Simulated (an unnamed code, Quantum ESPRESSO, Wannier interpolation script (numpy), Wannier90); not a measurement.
# SnAs: intrinsic spin Hall effect, part 2 of 2

How well does SnAs turn a charge current into a spin current?

Quantum ESPRESSO and Wannier90; PBE, plane waves, spinors with spin–orbit coupling; Wannier interpolation.

So far. Step 2 (Self-consistent run): The run, held to time reversal, converged; its Fermi energy lies at 11.49 eV on this program's zero.

The database entry behind the starting cell differs from later determinations by our own check (an axis about 0.7 % short against later determinations), so it need not match the best structure at ambient conditions.

### Step 7. Check of the interpolation

Level of this step: PBE plane-wave DFT on spinors with spin-orbit coupling, PseudoDojo norm-conserving fully relativistic potentials; Wannier interpolation (Wannier90).

Before any sum the model is held against the path.

Input file w.win:

```
(the same file with)
geninterp = true
```

Command:

```
> OMP_NUM_THREADS=1 postw90.x w > geninterp.out
```

The program printed:

```text
[excerpt: banners, tables of k-points and intermediate centres left out]
                                    SYSTEM
                                    ------
                              Lattice Vectors (Ang)
                    a_1     0.000000   2.840500   2.840500
                    a_2     2.840500   0.000000   2.840500
                    a_3     2.840500   2.840500   0.000000
                   Unit Cell Volume:      45.83681  (Ang^3)
                        Reciprocal-Space Vectors (Ang^-1)
                    b_1    -1.106000   1.106000   1.106000
                    b_2     1.106000  -1.106000   1.106000
                    b_3     1.106000   1.106000  -1.106000
 *----------------------------------------------------------------------------*
 |   Site       Fractional Coordinate          Cartesian Coordinate (Ang)     |
 +----------------------------------------------------------------------------+
 | sn   1   0.00000   0.00000   0.00000   |    0.00000   0.00000   0.00000    |
 | as   1   0.50000   0.50000   0.50000   |    2.84050   2.84050   2.84050    |
 *----------------------------------------------------------------------------*
 *-------------------------------- POSTW90 -----------------------------------*
 |  Number of Wannier Functions               :                16             |
 |  Number of electrons per state             :                 1             |
 |  Scissor shift applied to conduction bands :             0.000             |
 |  Number of valence bands                   :       not defined             |
 |  Fermi energy (eV)                         :             0.000             |
 |  Output verbosity (1=low, 5=high)          :                 1             |
 |  Timing Level (1=low, 5=high)              :                 1             |
[... cut ...]
 |  Global interpolation k-points defined     :                 F             |
 *----------------------------------------------------------------------------*
 *----------------------------------------------------------------------------*
 *------------------------Generic Band Interpolation--------------------------*
 |  Compute Properties at given k-points      :                 T             |
 |  Calculate band gradients                  :                 F             |
 |  Write data into a single file             :                 T             |
 *----------------------------------------------------------------------------*
 *---------------------------------- K-MESH ----------------------------------*
 +----------------------------------------------------------------------------+
 |                    Distance to Nearest-Neighbour Shells                    |
 |                    ------------------------------------                    |
 |          Shell             Distance (Ang^-1)          Multiplicity         |
 |          -----             -----------------          ------------         |
 +----------------------------------------------------------------------------+
 | The b-vectors are chosen automatically                                     |
 | The following shells are used:                       1                     |
 +----------------------------------------------------------------------------+
 |                        Shell   # Nearest-Neighbours                        |
 |                        -----   --------------------                        |
 |                          1               8                                 |
 +----------------------------------------------------------------------------+
 | Completeness relation is fully satisfied [Eq. (B1), PRB 56, 12847 (1997)]  |
 +----------------------------------------------------------------------------+
 |                  b_k Vectors (Ang^-1) and Weights (Ang^2)                  |
 |                  ----------------------------------------                  |
 |            No.         b_k(x)      b_k(y)      b_k(z)        w_b           |
 |            ---        --------------------------------     --------        |
 +----------------------------------------------------------------------------+
 |                           b_k Directions (Ang^-1)                          |
 |                           -----------------------                          |
 |            No.           x           y           z                         |
 |            ---        --------------------------------                     |
 +----------------------------------------------------------------------------+
 Reading restart information from file w.chk :
 written on   at 20:05:18 ... done
 *---------------------------------------------------------------------------*
 |                      Generic Band Interpolation routines                  |
 *---------------------------------------------------------------------------*
 |                                All done.                                  |
 *---------------------------------------------------------------------------*
 *===========================================================================*
 *===========================================================================*
 All done: postw90 exiting
```

Wannier model against the run's bands. Electronic bands along the path, in eV, zero at the Fermi level; # counts the bands kept:

```tsv
point	#5	#6	#7	#8	#9	#10	#11	#12
Γ	-0.69	-0.69	-0.69	-0.69	5.37	5.37	6.15	6.15
X	-3.25	-3.25	-2.98	-2.98	2.98	2.98	7.71	7.71
U	-2.32	-2.24	-1.35	-1.29	5.01	5.07	5.63	5.72
K	-2.38	-2.29	-1.47	-1.38	5.07	5.19	5.68	5.73
Γ	-0.69	-0.69	-0.69	-0.69	5.37	5.37	6.15	6.15
L	-0.28	-0.28	1.09	1.09	1.57	1.57	1.86	1.86
```

The same for DFT:

```tsv
point	#5	#6	#7	#8	#9	#10	#11	#12
Γ	-0.69	-0.69	-0.69	-0.69	5.37	5.37	6.15	6.15
X	-3.25	-3.25	-2.98	-2.98	2.98	2.98	7.71	7.71
U	-2.48	-2.48	-1.52	-1.52	4.86	4.86	5.40	5.40
K	-2.48	-2.48	-1.52	-1.52	4.86	4.86	5.40	5.40
Γ	-0.69	-0.69	-0.69	-0.69	5.37	5.37	6.15	6.15
L	-0.28	-0.28	1.09	1.09	1.57	1.57	1.86	1.86
```

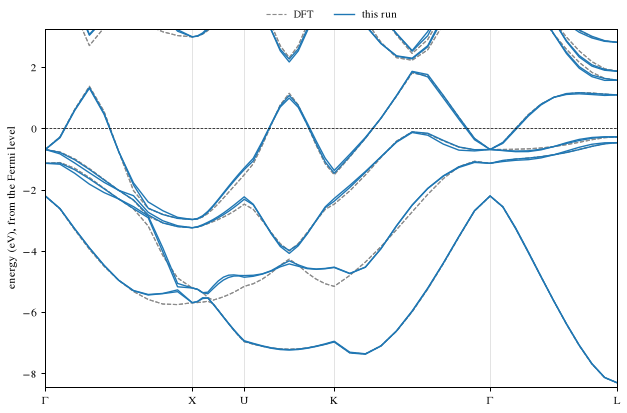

Electronic bands along the path; dashed: DFT.

Read from the output:

```yaml
miss_along_the_path_near_the_fermi_energy_r_m_s: 0.0486 eV
miss_along_the_path_near_the_fermi_energy_largest: 0.2225 eV
```

### Step 8. Interpolation on dense meshes

The spin Berry curvature peaks sharply where spin–orbit coupling splits states near the Fermi energy, so the sum is repeated on finer meshes, and a temperature smooths the occupation step.

A script takes Wannier90's subspace and gauge as they are, with no iterations of its own, and reads the exact spin matrices. Pairs of states closer than 0.02 eV are damped in the spin and orbital sums (the key broadening serves the optics alone). Meshes are rounded to multiples of the Wannier mesh, and the results are averaged over the point group, which imposes its zeros and equalities. 

Input file berry.in:

```
seed = w
model = wannier90
reduce_mesh = true
fermi_energy = 11.48757
temperature = 300
threads = 2
electrons = 9
meshes = 28 28 28  64 64 64  96 96 96
outer_window = -1.79 20.69
frozen_window = -1.79 14.19
broadening = 0.05
```

Command:

```
> python berry.py berry.in
```

The program printed:

```text
Wannier interpolation of Berry-phase quantities

 bands 26, functions 16, k-points 64 (4 4 4), neighbours 8
 states in the outer window: 16 to 24; frozen: 10 to 14
 subspace: Omega_I = 26.1190 A^2 [...]; least singular value of the projections 3.43e-12; [...]; share on the trial orbitals 0.9877
 total spread 39.2457 A^2
   n      centre (A)                     spread (A^2)
   1   -0.0030    0.0008    0.0009     1.5594
   2    0.0010    0.0002    0.0025     1.5587
   3   -0.0002    0.0003   -0.0011     3.0528
   4    0.0001    0.0006   -0.0028     3.0527
   5    0.0033    0.0001    0.0002     3.0952
   6   -0.0011   -0.0002    0.0001     3.0675
[...]
sums are averaged over 96 operations of the point group (48 with time reversal)
 Fermi level of the model for 9 electrons at 300 K: 11.6804 eV (+193 meV from the typed one)
 model ready after 2 s

 anomalous Hall conductivity at the Fermi level (S/cm)
   mesh            T = 0: yz          zx          xy    |  T: yz          zx          xy       seconds   points summed
   28   28   28          0.0         0.0         0.0  |         0.0         0.0         0.0       7.0     21952
   64   64   64          0.0         0.0         0.0  |         0.0         0.0         0.0       3.1      9280
   96   96   96          0.0         0.0         0.0  |         0.0         0.0         0.0       9.6     26432
 mesh 28 28 28: spin Hall z:xy x:yz y:zx     106.7     106.7     106.7; orbital   -1274.2   -1274.2   -1274.2; Nernst   0.000   0.000   0.000
 mesh 64 64 64: spin Hall z:xy x:yz y:zx     103.7     103.7     103.7; orbital   -1275.2   -1275.2   -1275.2; Nernst   0.000   0.000   0.000
 mesh 96 96 96: spin Hall z:xy x:yz y:zx     107.4     107.4     107.4; orbital   -1275.2   -1275.2   -1275.2; Nernst   0.000   0.000   0.000
 largest part removed by the averaging on the shifted mesh 28 28 28 (noise of model and mesh): ahc 1, shc 20, ohc 44

 at the Fermi level, T = 300 K: states below 8.999, density of states 0.648 /eV a cell
[...]
plasma energies xx yy zz (eV):    8.940    8.940    8.940
[...]
spin Hall conductivity ((hbar/e) S/cm); rows current, columns field
   x         0.0        0.0        0.0
             0.0        0.0      107.4
             0.0     -107.4        0.0
   y         0.0        0.0     -107.4
             0.0        0.0        0.0
           107.4        0.0        0.0
   z         0.0      107.4        0.0
          -107.4        0.0        0.0
             0.0        0.0        0.0
 orbital (atom-centred) Hall conductivity ((hbar/e) S/cm); rows current, columns field
   x         0.0        0.0        0.0
             0.0        0.0    -1275.2
             0.0     1275.2        0.0
   y         0.0        0.0     1275.2
             0.0        0.0        0.0
         -1275.2        0.0        0.0
   z         0.0    -1275.2        0.0
          1275.2        0.0        0.0
             0.0        0.0        0.0
[...]
done after 22 s
```

Run time: 22 s. Hardware: 2 threads; peak memory 0.12 GiB.

Counting electrons on the dense mesh moves the Fermi energy by +193 meV from the typed one; the mesh and smearing of the self-consistent run and the miss of the model all enter. All sums of the script use the moved value.

The model follows the run's bands within 1.5 eV of the Fermi energy to 49 meV r.m.s. and 222 meV at worst, inside the 50 and 400 meV that were set as limits.

On the meshes from coarse to fine the spin Hall component z:xy at 300 K reads 107, 104 and 107 (hbar/e) S/cm. The last step changes it by about 3 %.

T = 300 K, mesh [96, 96, 96]. The spin Hall conductivity, z:xy = x:yz = y:zx by shift of the Fermi energy, zero at the neutral filling:

```tsv
shift of the Fermi energy (eV)	spin Hall conductivity, z:xy = x:yz = y:zx ((hbar/e) S/cm)
-1.4	207
-1.2	199
-1.0	108
-0.8	70
-0.6	92.5
-0.4	112
-0.2	113
0.0	107
0.2	105
0.4	109
0.6	133
0.8	281
1.0	556
1.2	876
1.4	997
```

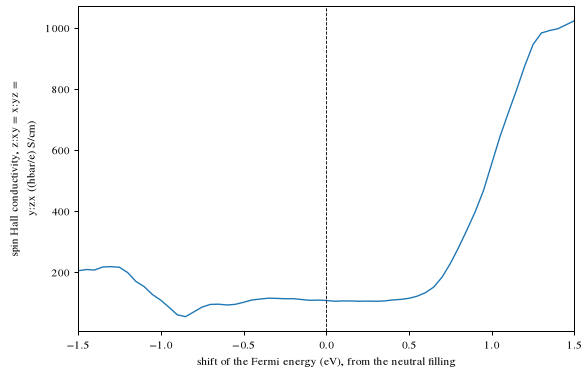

Spin Hall conductivity, z:xy = x:yz = y:zx against shift of the Fermi energy.

### Step 9. Spin Hall conductivity by postw90

postw90 gives one component by its own formula, as a check of size and sign.

Input file w.win:

```
(the same file with)
berry = true
berry_task = shc
shc_method = qiao
berry_kmesh = 28 28 28
shc_alpha = 1
shc_beta = 2
shc_gamma = 3
kubo_adpt_smr = false
kubo_smr_fixed_en_width = 0.05
fermi_energy_min = 10.4876
fermi_energy_max = 12.4876
fermi_energy_step = 0.1
```

Command:

```
> OMP_NUM_THREADS=1 mpirun -n 2 postw90.x w > shc.out
```

The program printed:

```text
[excerpt: banners, tables of k-points and intermediate centres left out]
                                    SYSTEM
                                    ------
                              Lattice Vectors (Ang)
                    a_1     0.000000   2.840500   2.840500
                    a_2     2.840500   0.000000   2.840500
                    a_3     2.840500   2.840500   0.000000
                   Unit Cell Volume:      45.83681  (Ang^3)
                        Reciprocal-Space Vectors (Ang^-1)
                    b_1    -1.106000   1.106000   1.106000
                    b_2     1.106000  -1.106000   1.106000
                    b_3     1.106000   1.106000  -1.106000
 *----------------------------------------------------------------------------*
 |   Site       Fractional Coordinate          Cartesian Coordinate (Ang)     |
 +----------------------------------------------------------------------------+
 | sn   1   0.00000   0.00000   0.00000   |    0.00000   0.00000   0.00000    |
 | as   1   0.50000   0.50000   0.50000   |    2.84050   2.84050   2.84050    |
 *----------------------------------------------------------------------------*
 *-------------------------------- POSTW90 -----------------------------------*
 |  Number of Wannier Functions               :                16             |
 |  Number of electrons per state             :                 1             |
 |  Scissor shift applied to conduction bands :             0.000             |
 |  Number of valence bands                   :       not defined             |
 |  Fermi energy     :      21 steps from   10.488 to   12.488 eV             |
 |  Output verbosity (1=low, 5=high)          :                 1             |
 |  Timing Level (1=low, 5=high)              :                 1             |
[... cut ...]
 +----------------------------------------------------------------------------+
 | Completeness relation is fully satisfied [Eq. (B1), PRB 56, 12847 (1997)]  |
 +----------------------------------------------------------------------------+
 |                  b_k Vectors (Ang^-1) and Weights (Ang^2)                  |
 |                  ----------------------------------------                  |
 |            No.         b_k(x)      b_k(y)      b_k(z)        w_b           |
 |            ---        --------------------------------     --------        |
 +----------------------------------------------------------------------------+
 |                           b_k Directions (Ang^-1)                          |
 |                           -----------------------                          |
 |            No.           x           y           z                         |
 |            ---        --------------------------------                     |
 +----------------------------------------------------------------------------+
 Reading restart information from file w.chk :
 written on   at 20:05:18 ... done
 Reading overlaps from w.mmn in get_AA_R
 Reading spin matrices from w.spn in get_SS_R : Created
 Reading spin matrices from w.spn in get_SHC_R : Created
 Reading overlaps from w.mmn in get_SHC_R
 Properties calculated in module  b e r r y
   * Spin Hall Conductivity
     Qiao's SHC (Phys.Rev.B 98.214402)
     Fermi energy scan
 Calculation started
   k-points       wall      diff
 Interpolation grid: 28 28 28
 Using fixed smearing
       fixed smearing width    0.050 eV
 Output data files related to Spin Hall conductivity:
   * w-shc-fermiscan.dat
 All done: postw90 exiting
```

Hardware: 2 MPI ranks.

T = 0 K, mesh [28, 28, 28]. Spin Hall conductivity, z:xy against shift of the Fermi energy, zero at the Fermi energy typed for the model:

```tsv
shift of the Fermi energy (eV)	spin Hall conductivity, z:xy ((hbar/e) S/cm)
-1.000	254
-0.900	117
-0.800	93
-0.700	43.8
-0.600	150
-0.500	94.1
-0.400	44.2
-0.300	125
-0.200	99.7
-0.100	122
0.000	125
0.100	109
0.200	110
0.300	113
0.400	118
0.500	94.3
0.600	167
0.700	144
0.800	152
0.900	164
1.000	283
```

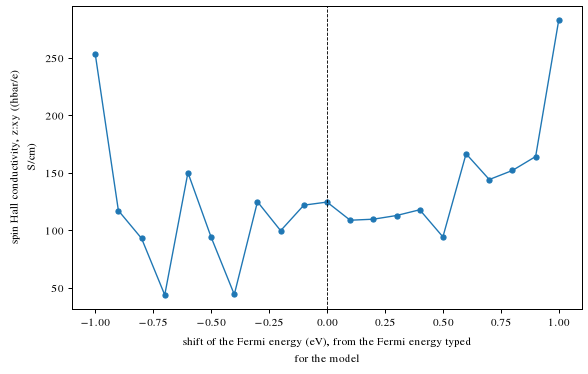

Spin Hall conductivity, z:xy against shift of the Fermi energy.

The scan is centred on the Fermi energy typed for the model. At zero temperature and on this coarse mesh it is a rough check: at zero shift it gives 125, and the dense sum at 300 K gave 107 for this component, at a Fermi energy moved by +193 meV. The two also damp close pairs of states differently (0.05 and 0.02 eV), which matters where spin–orbit splittings are that small.

### Step 10. What came out

| Property | Result |
| --- | --- |
| spin Hall conductivity z:xy (spin:current,field) at 300 K | 107 (hbar/e) S/cm |
| Wannier functions | 16, miss along the path 49 meV r.m.s. near the Fermi energy |

What this shows: The spin Hall conductivity z:xy is 107 (hbar/e) S/cm (in doubt, see below). In doubt: the spin Hall value (a trial orbital is missing at some k-point). Only the intrinsic part is computed; wherever there are carriers, scattering adds side-jump and skew parts of either sign.

[Logs and program files are shortened in this print: banners, set-up blocks, solver, clock and traceback lines can be left out without a mark of their own.]

[Logs are printed without paths, hosts, clocks, repeated set-up lines and the standing remarks that a program may print on its own settings, such as how far it seeks lower states.]

[Hosts, paths, dates, database ids (printed as entryN), source tags and the programs' standing remarks are cut or masked in the printed files.]

[Where a cell is said to come from a database of computed structures, the database is the Materials Project.]

[Lattice constants of own cells that a recipe calls measured were typed without a cited source.]

[This study's Quantum ESPRESSO runs used version 7.5.]
